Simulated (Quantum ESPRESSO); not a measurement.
**CaSe (Fm-3m): phonons against volume**

Which modes of CaSe drive its thermal expansion?

Measurements to reproduce:
- heat capacity C_P per formula unit 48.1 J/mol/K near room temperature (given in “High-Throughput Prediction of Finite-Temperature Properties using the Quasi-Harmonic Approximation”, 2016, arXiv:1603.06924)

Program: Quantum ESPRESSO 7.5. Level of theory: DFT PBE, scalar-relativistic, plane waves, GBRV ultrasoft pseudopotentials. Results are calculated unless marked as measured.

The database entry behind the starting cell differs from later determinations by our own check (0.1 to 0.3 % short, probably kX units), so it need not match the best structure at ambient conditions.

## 1. Set-up

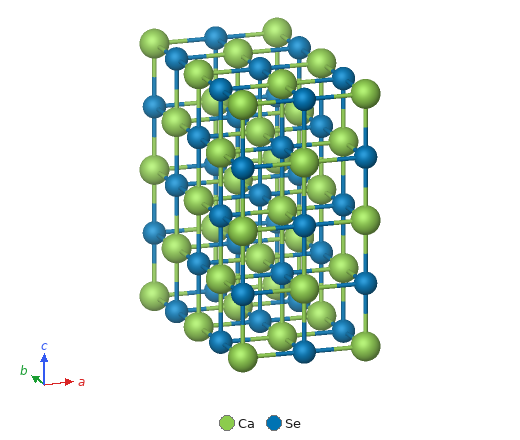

The cell as given, slightly off an axis (calcium green, selenium blue). 1×2×2 cells are drawn. This picture shows the conventional cell, with its axes. Some periodic images of atoms are drawn too.

## 2. Probe on a coarse mesh

Before spending time, one coarse run tells the gap and the pressure of the starting cell.

probe.in

```
 &control
    calculation='scf',
    prefix='x',
    outdir='./tmp',
    pseudo_dir='./pseudo',
    tprnfor=.true.,
    tstress=.true.,
    verbosity='high',
 /
 &system
    ibrav=0,
    nat=2,
    ntyp=2,
    ecutwfc=40.0,
    ecutrho=240.0,
    occupations='smearing',
    smearing='gaussian',
    degauss=0.01,
 /
 &electrons
    conv_thr=1.0d-07,
    mixing_beta=0.7,
    electron_maxstep=100,
 /
ATOMIC_SPECIES
 Ca     40.0780  Ca.upf
 Se     78.9710  Se.upf
CELL_PARAMETERS angstrom
     0.000000000    2.956000000    2.956000000
     2.956000000    0.000000000    2.956000000
     2.956000000    2.956000000    0.000000000
ATOMIC_POSITIONS crystal
 Ca     0.000000000   0.000000000   0.000000000
 Se     0.500000000   0.500000000   0.500000000
K_POINTS automatic
 6 6 6 0 0 0
```

On the command line:

```
$ OMP_NUM_THREADS=1 mpirun -n 4 pw.x -nk 4 -in probe.in > probe.out
```

Log:

```text
Program PWSCF v.7.5

     This program is part of the open-source Quantum ESPRESSO suite
     for quantum simulation of materials; please cite
         "P. Giannozzi et al., J. Phys.:Condens. Matter 21 395502 (2009);
         "P. Giannozzi et al., J. Phys.:Condens. Matter 29 465901 (2017);
         "P. Giannozzi et al., J. Chem. Phys. 152 154105 (2020);
     in publications or presentations arising from this work. More details at

     Message from routine setup:
     using ibrav=0 with symmetry is DISCOURAGED, use correct ibrav instead

     G-vector sticks info
     --------------------
     sticks:   dense  smooth     PW     G-vecs:    dense   smooth      PW
     Sum        1039     685    211                22075    11935    2085

     Using Slab Decomposition

     bravais-lattice index     =            0
     lattice parameter (alat)  =       7.8998  a.u.
     unit-cell volume          =     348.6100 (a.u.)^3
     number of atoms/cell      =            2
     number of atomic types    =            2
     number of electrons       =        16.00
     number of Kohn-Sham states=           12
     kinetic-energy cutoff     =      40.0000  Ry
     charge density cutoff     =     240.0000  Ry
     scf convergence threshold =      1.0E-07
     mixing beta               =       0.7000
     number of iterations used =            8  plain     mixing
     Exchange-correlation= SLA  PW   PBE  PBE
                           (   1   4   3   4   0   0   0)

     celldm(1)=   7.899840  celldm(2)=   0.000000  celldm(3)=   0.000000
     celldm(4)=   0.000000  celldm(5)=   0.000000  celldm(6)=   0.000000

     crystal axes: (cart. coord. in units of alat)
               a(1) = (   0.000000   0.707107   0.707107 )
               a(2) = (   0.707107   0.000000   0.707107 )
               a(3) = (   0.707107   0.707107   0.000000 )

     reciprocal axes: (cart. coord. in units 2 pi/alat)
               b(1) = ( -0.707107  0.707107  0.707107 )
               b(2) = (  0.707107 -0.707107  0.707107 )
               b(3) = (  0.707107  0.707107 -0.707107 )

     PseudoPot. # 1 for Ca read from file:
     ./pseudo/Ca.upf
     Pseudo is Ultrasoft + core correction, Zval = 10.0
     Using radial grid of  845 points,  6 beta functions with:
                l(1) =   0
                l(2) =   0
                l(3) =   1
                l(4) =   1
                l(5) =   2
                l(6) =   2
     Q(r) pseudized with  8 coefficients,  rinner =    1.500   1.500   1.500
                                                       1.500   1.500

     PseudoPot. # 2 for Se read from file:
     ./pseudo/Se.upf
     Pseudo is Ultrasoft + core correction, Zval =  6.0
     Using radial grid of  877 points,  6 beta functions with:
                l(1) =   0
                l(2) =   0
                l(3) =   1
                l(4) =   1
                l(5) =   2
                l(6) =   2
     Q(r) pseudized with  8 coefficients,  rinner =    1.300   1.300   1.300
                                                       1.300   1.300

     atomic species   valence    mass     pseudopotential
     Ca               10.00    40.07800     Ca( 1.00)
     Se                6.00    78.97100     Se( 1.00)

     48 Sym. Ops., with inversion, found

                                    s                        frac. trans.

      isym =  1     identity

 cryst.   s( 1) = (     1          0          0      )
                  (     0          1          0      )
                  (     0          0          1      )

 cart.    s( 1) = (  1.0000000 -0.0000000  0.0000000 )
                  ( -0.0000000  1.0000000  0.0000000 )
                  ( -0.0000000  0.0000000  1.0000000 )

      isym =  2     180 deg rotation - cart. axis [0,0,1]

 cryst.   s( 2) = (     0          1         -1      )
                  (     1          0         -1      )
                  (     0          0         -1      )

 cart.    s( 2) = ( -1.0000000  0.0000000  0.0000000 )
                  (  0.0000000 -1.0000000  0.0000000 )
                  (  0.0000000 -0.0000000  1.0000000 )

      isym =  3     180 deg rotation - cart. axis [0,1,0]

 cryst.   s( 3) = (     0         -1          1      )
                  (     0         -1          0      )
                  (     1         -1          0      )

 cart.    s( 3) = ( -1.0000000 -0.0000000 -0.0000000 )
                  (  0.0000000  1.0000000 -0.0000000 )
                  (  0.0000000  0.0000000 -1.0000000 )

      isym =  4     180 deg rotation - cart. axis [1,0,0]

 cryst.   s( 4) = (    -1          0          0      )
                  (    -1          0          1      )
                  (    -1          1          0      )

 cart.    s( 4) = (  1.0000000  0.0000000 -0.0000000 )
                  ( -0.0000000 -1.0000000 -0.0000000 )
                  ( -0.0000000 -0.0000000 -1.0000000 )

      isym =  5     180 deg rotation - cart. axis [1,1,0]

 cryst.   s( 5) = (    -1          0          1      )
[...]
cart.    s( 5) = ( -0.0000000  1.0000000 -0.0000000 )
[...]
isym =  6     180 deg rotation - cart. axis [1,-1,0]

 cryst.   s( 6) = (     0         -1          0      )
[...]
cart.    s( 6) = (  0.0000000 -1.0000000 -0.0000000 )
[...]
isym =  7      90 deg rotation - cart. axis [0,0,-1]

 cryst.   s( 7) = (     0          1          0      )
[...]
cart.    s( 7) = (  0.0000000  1.0000000  0.0000000 )
[...]
isym =  8      90 deg rotation - cart. axis [0,0,1]

 cryst.   s( 8) = (     1          0         -1      )
[...]
cart.    s( 8) = ( -0.0000000 -1.0000000  0.0000000 )
[...]
isym =  9     180 deg rotation - cart. axis [1,0,1]

 cryst.   s( 9) = (    -1          1          0      )
[...]
cart.    s( 9) = (  0.0000000  0.0000000  1.0000000 )
[...]
isym = 10     180 deg rotation - cart. axis [-1,0,1]

 cryst.   s(10) = (     0          0         -1      )
[...]
cart.    s(10) = ( -0.0000000  0.0000000 -1.0000000 )
[...]
isym = 11      90 deg rotation - cart. axis [0,1,0]

 cryst.   s(11) = (     0          0          1      )
[...]
cart.    s(11) = ( -0.0000000 -0.0000000  1.0000000 )
[...]
isym = 12      90 deg rotation - cart. axis [0,-1,0]

 cryst.   s(12) = (     1         -1          0      )
[...]
10.5605  11.5238  11.5494  11.5494

     occupation numbers
     1.0000   1.0000   1.0000   1.0000   1.0000   1.0000   1.0000   1.0000
     0.0000   0.0000   0.0000   0.0000

          k = 0.2357 0.0000-0.0000 (  1475 PWs)   bands (ev):

   -33.7224 -14.7396 -14.7217 -14.7217  -5.5644   4.6107   5.6787   5.6787
     9.2020  10.1284  10.4917  10.6471

     occupation numbers
     1.0000   1.0000   1.0000   1.0000   1.0000   1.0000   1.0000   1.0000
     0.0000   0.0000   0.0000   0.0000

          k = 0.3536 0.1179-0.1179 (  1484 PWs)   bands (ev):

   -33.7196 -14.7798 -14.7278 -14.7267  -5.3185   3.7065   5.0606   5.2638
     9.2942  10.9007  11.0186  11.5867

     occupation numbers
     1.0000   1.0000   1.0000   1.0000   1.0000   1.0000   1.0000   1.0000
     0.0000   0.0000   0.0000   0.0000

          k =-0.2357-0.4714 0.4714 (  1493 PWs)   bands (ev):

   -33.7174 -14.8124 -14.7355 -14.7276  -5.0939   3.0868   4.5749   4.9060
    10.0877  11.5282  11.6592  11.8718

     occupation numbers
     1.0000   1.0000   1.0000   1.0000   1.0000   1.0000   1.0000   1.0000
     0.0000   0.0000   0.0000   0.0000

          k =-0.1179-0.3536 0.3536 (  1487 PWs)   bands (ev):

   -33.7179 -14.8049 -14.7401 -14.7214  -5.1346   3.2035   4.6518   4.8901
    10.5012  11.0459  11.4476  11.7312

     occupation numbers
     1.0000   1.0000   1.0000   1.0000   1.0000   1.0000   1.0000   1.0000
     0.0000   0.0000   0.0000   0.0000

          k = 0.0000-0.2357 0.2357 (  1492 PWs)   bands (ev):

[...]
occupation numbers
[...]
k = 0.4714 0.0000-0.0000 (  1479 PWs)   bands (ev):

[...]
occupation numbers
[...]
k =-0.1179-0.5893 0.5893 (  1492 PWs)   bands (ev):

[...]
occupation numbers
[...]
k =-0.0000-0.4714 0.4714 (  1484 PWs)   bands (ev):

[...]
occupation numbers
[...]
k =-0.7071 0.0000 0.0000 (  1524 PWs)   bands (ev):

   -33.7157 -14.7961 -14.7466 -14.7466  -5.1803   3.5171   5.1067   5.1067
     8.0660  11.0842  11.1065  12.0841

     occupation numbers
     1.0000   1.0000   1.0000   1.0000   1.0000   1.0000   1.0000   1.0000
     0.0000   0.0000   0.0000   0.0000

          k =-0.2357-0.4714 0.7071 (  1492 PWs)   bands (ev):

   -33.7174 -14.7904 -14.7496 -14.7312  -5.1632   3.4783   4.6539   4.8575
     9.6121  11.0989  11.5962  11.7522

     occupation numbers
     1.0000   1.0000   1.0000   1.0000   1.0000   1.0000   1.0000   1.0000
     0.0000   0.0000   0.0000   0.0000

          k =-0.1179-0.3536 0.5893 (  1498 PWs)   bands (ev):

   -33.7163 -14.7929 -14.7588 -14.7377  -5.0839   3.5158   4.2276   4.7062
    10.4816  10.5611  11.7796  11.9471

     occupation numbers
     1.0000   1.0000   1.0000   1.0000   1.0000   1.0000   1.0000   1.0000
     0.0000   0.0000   0.0000   0.0000

          k =-0.7071 0.2357 0.0000 (  1494 PWs)   bands (ev):

   -33.7157 -14.7837 -14.7589 -14.7515  -5.1135   3.7565   4.4622   4.5315
     9.3606  11.2273  11.3939  11.8539

     occupation numbers
     1.0000   1.0000   1.0000   1.0000   1.0000   1.0000   1.0000   1.0000
     0.0000   0.0000   0.0000   0.0000

     the Fermi energy is     7.4322 ev

!    total energy              =    -118.82542008 Ry
     estimated scf accuracy    <       0.00000003 Ry
     smearing contrib. (-TS)   =      -0.00000000 Ry
     internal energy E=F+TS    =    -118.82542008 Ry

     The total energy is F=E-TS. E is the sum of the following terms:
     one-electron contribution =     -28.99246502 Ry
     hartree contribution      =      19.42243816 Ry
     xc contribution           =     -41.73793171 Ry
     ewald contribution        =     -67.51746152 Ry

     convergence has been achieved in   7 iterations

     Forces acting on atoms (cartesian axes, Ry/au):

     atom    1 type  1   force =    -0.00000000   -0.00000000    0.00000000
     atom    2 type  2   force =     0.00000000    0.00000000   -0.00000000
     The non-local contrib.  to forces
     atom    1 type  1   force =    -0.00000000    0.00000000    0.00000000
     atom    2 type  2   force =    -0.00000000   -0.00000000    0.00000000
     The ionic contribution  to forces
     atom    1 type  1   force =    -0.00000000   -0.00000000   -0.00000000
     atom    2 type  2   force =    -0.00000000    0.00000000   -0.00000000
     The local contribution  to forces
     atom    1 type  1   force =    -0.00000000   -0.00000000   -0.00000000
     atom    2 type  2   force =     0.00000000   -0.00000000    0.00000000
     The core correction contribution to forces
     atom    1 type  1   force =    -0.00000000   -0.00000000    0.00000000
     atom    2 type  2   force =     0.00000000    0.00000000    0.00000000
     The Hubbard contrib.    to forces
     atom    1 type  1   force =     0.00000000    0.00000000    0.00000000
     atom    2 type  2   force =     0.00000000    0.00000000    0.00000000
     The SCF correction term to forces
     atom    1 type  1   force =     0.00000000   -0.00000000   -0.00000000
     atom    2 type  2   force =     0.00000000   -0.00000000    0.00000000

     Total force =     0.000000     Total SCF correction =     0.000000

     Computing stress (Cartesian axis) and pressure

          total   stress  (Ry/bohr**3)                   (kbar)     P=       11.54
   0.00007843  -0.00000000   0.00000000           11.54       -0.00        0.00
  -0.00000000   0.00007843  -0.00000000           -0.00       11.54       -0.00
  -0.00000000  -0.00000000   0.00007843           -0.00       -0.00       11.54

     kinetic stress (kbar)   7636.65     -0.00      0.00
                               -0.00   7636.65     -0.00
                                0.00     -0.00   7636.65

     local   stress (kbar)  -2744.71     -0.00     -0.00
                               -0.00  -2744.71     -0.00
                               -0.00     -0.00  -2744.71

     nonloc. stress (kbar)   4324.82      0.00     -0.00
                                0.00   4324.82     -0.00
                               -0.00     -0.00   4324.82

     hartree stress (kbar)   2731.93      0.00      0.00
                                0.00   2731.93      0.00
                                0.00      0.00   2731.93

     exc-cor stress (kbar)   8874.46     -0.00      0.00
                               -0.00   8874.46      0.00
                                0.00      0.00   8874.46

     corecor stress (kbar) -11314.70     -0.00     -0.00
                               -0.00 -11314.70     -0.00
                               -0.00     -0.00 -11314.70

     ewald   stress (kbar)  -9496.92      0.00      0.00
                                0.00  -9496.92      0.00
                                0.00      0.00  -9496.92

     hubbard stress (kbar)      0.00      0.00      0.00
                                0.00      0.00      0.00
                                0.00      0.00      0.00

     DFT-D   stress (kbar)      0.00      0.00      0.00
[...]
XDM     stress (kbar)      0.00      0.00      0.00
[...]
dft-nl  stress (kbar)      0.00      0.00      0.00
                                0.00      0.00      0.00
                                0.00      0.00      0.00

     TS-vdW  stress (kbar)      0.00      0.00      0.00
                                0.00      0.00      0.00
                                0.00      0.00      0.00

     MDB     stress (kbar)      0.00      0.00      0.00
                                0.00      0.00      0.00
                                0.00      0.00      0.00

     3D-RISM stress (kbar)      0.00      0.00      0.00
                                0.00      0.00      0.00
                                0.00      0.00      0.00

     Writing all to output data dir ./tmp/x.save/ :
     XML data file, charge density, pseudopotentials, collected wavefunctions

   JOB DONE.
```

Wall time 2.4 s (4 MPI ranks of Arm Neoverse V2, shared host); 9.2 s of CPU time.

Numbers from this step:

```
volume per atom   : 25.83 Å³
pressure          : 1.154 GPa
gap on the k-mesh : 2.024 eV
```

The start is under 1.2 GPa at this level and looks like an insulator or semiconductor on this mesh.

(Continued in part 2 of 8.)

[Logs are printed without paths, hosts, clocks, repeated set-up lines and the standing remarks that a program may print on its own settings, such as how far it seeks lower states.]

[Hosts, paths, dates, database ids (printed as entryN), source tags and the programs' standing remarks are cut or masked in the printed files.]

[A step with changed settings may run another functional than the one named; its input shows which.]

[Of the runs on displaced cells, only some may be shown.]
